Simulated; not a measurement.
# Direct or indirect: ZrSe2 (P-3m1)

```
CELL_PARAMETERS angstrom
3.79800 0.00000 0.00000
-1.89900 3.28916 0.00000
0.00000 0.00000 6.19200
ATOMIC_POSITIONS crystal
Zr 0.00000 0.00000 0.00000
Se 0.66667 0.33333 0.75000
Se 0.33333 0.66667 0.25000
```

Method: PBE, independent particles, without spin-orbit coupling, line width 0.15 eV (Gaussian). The band structure gives a fundamental gap of 0.37 eV. The spectrum of vertical transitions near the edge:

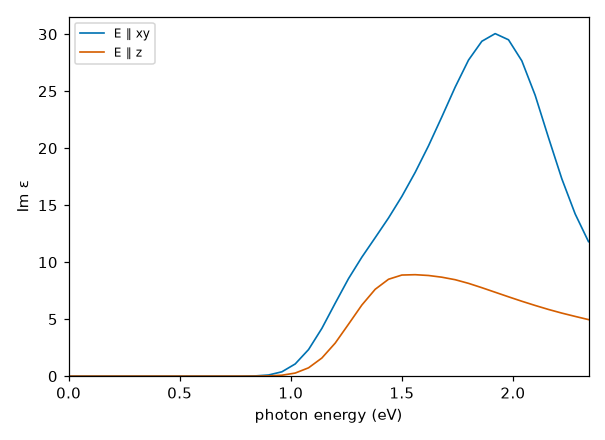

(1) Is the gap direct or indirect, and about where do vertical transitions set in?

Results:

(1) Indirect, by the band path, whose least direct gap is 1.05 eV. The curves fit this: they stay near zero above 0.37 eV and rise only from about 1.1 eV, though a forbidden direct transition would look alike. Lines are broadened by 0.15 eV, which spreads the edge, and phonons, which would give weak absorption from the fundamental gap up, are left out.

Measured cost of the runs behind these results (PBE, ZrSe2, 3 atoms, k-mesh 7×7×4, cutoff 420 eV), all on 4 threads of Intel Xeon Platinum 8259CL at 2.50GHz (Skylake/Cascade Lake), shared host:

| run | dense mesh | wall time |
| --- | --- | --- |
| SCF and bands | – | 2 s |
| SCF and optical response | 9×9×4 | 74 s |

[Logs are printed without paths, hosts, clocks, repeated set-up lines and the standing remarks that a program may print on its own settings, such as how far it seeks lower states.]
